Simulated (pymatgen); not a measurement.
# BaGe₃ seen with X-rays and with neutrons

BaGe₃, tetragonal, space group I4/mmm (No. 139), a = 7.925 Å and c = 12.932 Å (computed by DFT). Both patterns were computed from this one structure by kinematic theory, for Fe Kα radiation (1.9373 Å) and neutrons of 2.41 Å (nuclear scattering alone). The axis Q = 4π sin θ/λ doesn’t depend on the wavelength, so lines of the same planes stand at the same place.

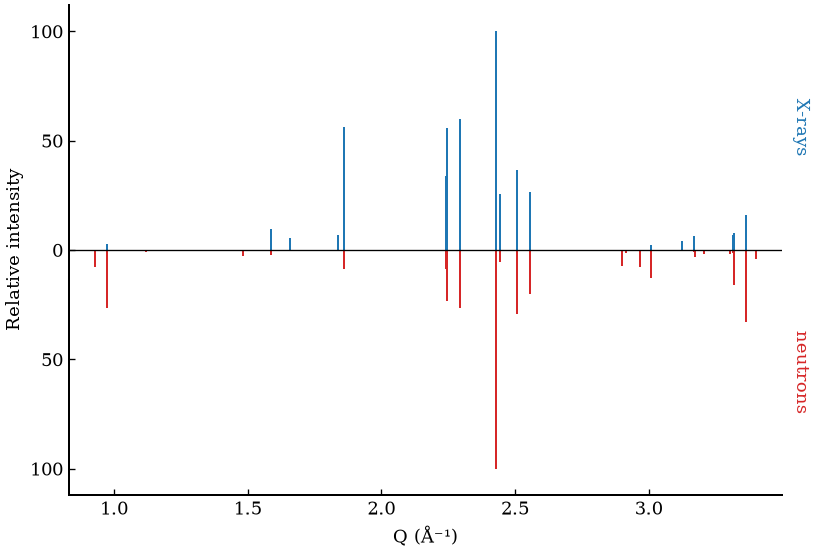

(301), at d = 2.588 Å, is the strongest line with both in the range shown. (202) goes from 56 % with X-rays to 9 % with neutrons. X-rays scatter from electrons, so Ba with 56 of them outweighs Ge with 32, and the atoms' scattering falls off towards high Q. Neutrons scatter from nuclei, without such a fall-off, and with scattering lengths that have nothing to do with the number of electrons: 5.1 fm for Ba and 8.2 fm for Ge. The X-ray pattern was computed with a B factor of 0.6 Å², the neutron pattern with the atoms at rest. Both patterns are scaled to their strongest line in the range shown; lines under about 2 % are missing. The structure is taken as given: this run doesn't tell whether it is the form that the compound takes at room conditions.

Wall times of the underlying runs (pymatgen, BaGe3), all on 1 thread of Arm Neoverse V1, shared host:

| run | wall time |
| --- | --- |
| X-ray powder pattern | 1.4 s |
| neutron powder pattern | 1.6 s |
